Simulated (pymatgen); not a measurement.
# Rb₂PO₃F seen with X-rays and with neutrons

Rb₂PO₃F in the orthorhombic space group Pnma, a = 7.871 Å, b = 6.124 Å and c = 10.542 Å. Both patterns were computed from this one structure by kinematic theory, for Cu Kα radiation (1.5418 Å) and neutrons of 1.909 Å (nuclear scattering alone). The axis Q = 4π sin θ/λ doesn’t depend on the wavelength, so lines of the same planes stand at the same place.

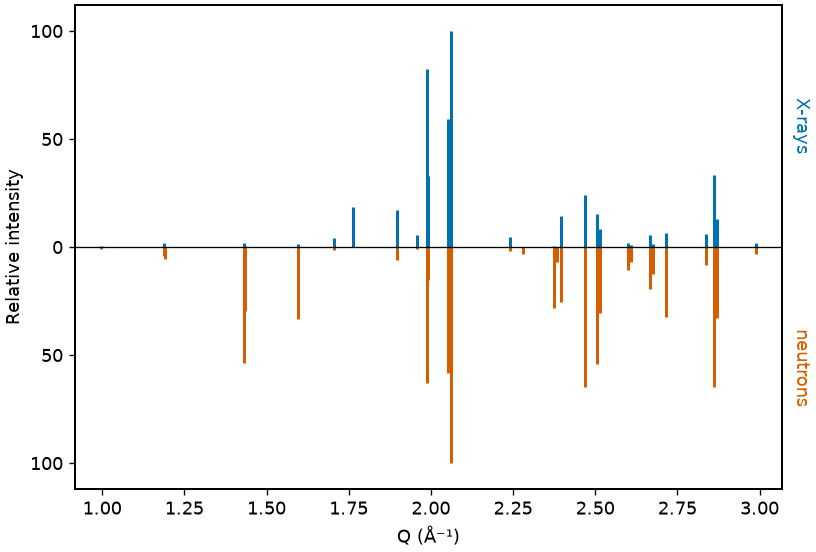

(013), at d = 3.048 Å, is the strongest line with both in the range shown. (111) goes from 2 % with X-rays to 54 % with neutrons. X-rays scatter from electrons, so Rb with 37 of them outweighs O with 8, and the atoms' scattering falls off towards high Q. Neutrons scatter from nuclei, without such a fall-off, and with scattering lengths that have nothing to do with the number of electrons: 7.1 fm for Rb, 5.1 fm for P, 5.7 fm for F and 5.8 fm for O. Both patterns are scaled to their strongest line in the range shown; lines under about 0.5 % are missing.

Wall times of the underlying runs (pymatgen, Rb2PO3F), all on 1 thread of Arm Neoverse V2, shared host:

| run | wall time |
| --- | --- |
| X-ray powder pattern | 1.2 s |
| neutron powder pattern | 1.2 s |
